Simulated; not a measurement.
# Cs₂NaFeCl₆: density of states by spin

Cs₂NaFeCl₆ in the cubic space group Fm3̄m, a = 10.340 Å. Computed with PBE (a plane-wave cutoff of 420 eV and 4 × 4 × 4 k-points); the density of states was taken on 8 × 8 × 8 k-points. Moments: Fe 3.8 μB, on a single atom of the cell; whether another order lies lower isn't shown here.

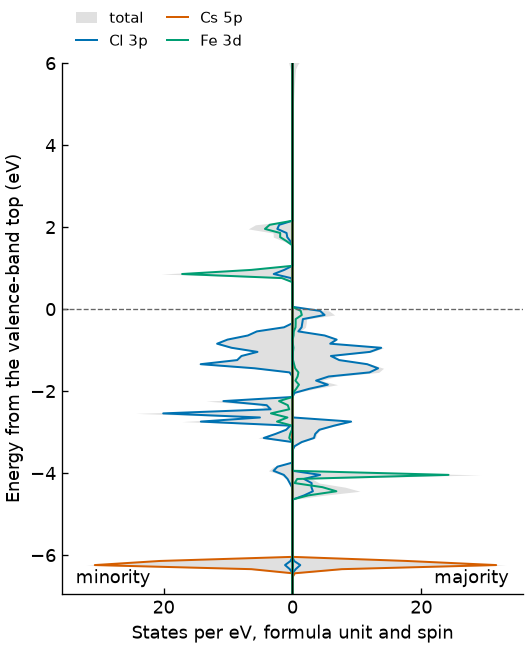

Filled majority states outnumber filled minority ones by 5.00 per formula unit: that is the net spin moment in μB. The gap is 0.8 eV wide, both spins counted. Averaged over filled and empty states, the Fe 3d states of the two spins are centred at −3.7 and 0.3 eV, an exchange splitting of 4.0 eV.

PBE as a rule gives too small a gap. Spin–orbit coupling is left out; it splits the Cs 5p level in two, over 1 eV apart.

Run time: 37 s on 4 threads of Intel Xeon Platinum 8581C at 2.10GHz (Emerald Rapids), shared host (SCF, bands and DOS, PBE, spin-polarised, Cs2NaFeCl6, 10 atoms, k-mesh 4×4×4, cutoff 420 eV, dense mesh 8×8×8).
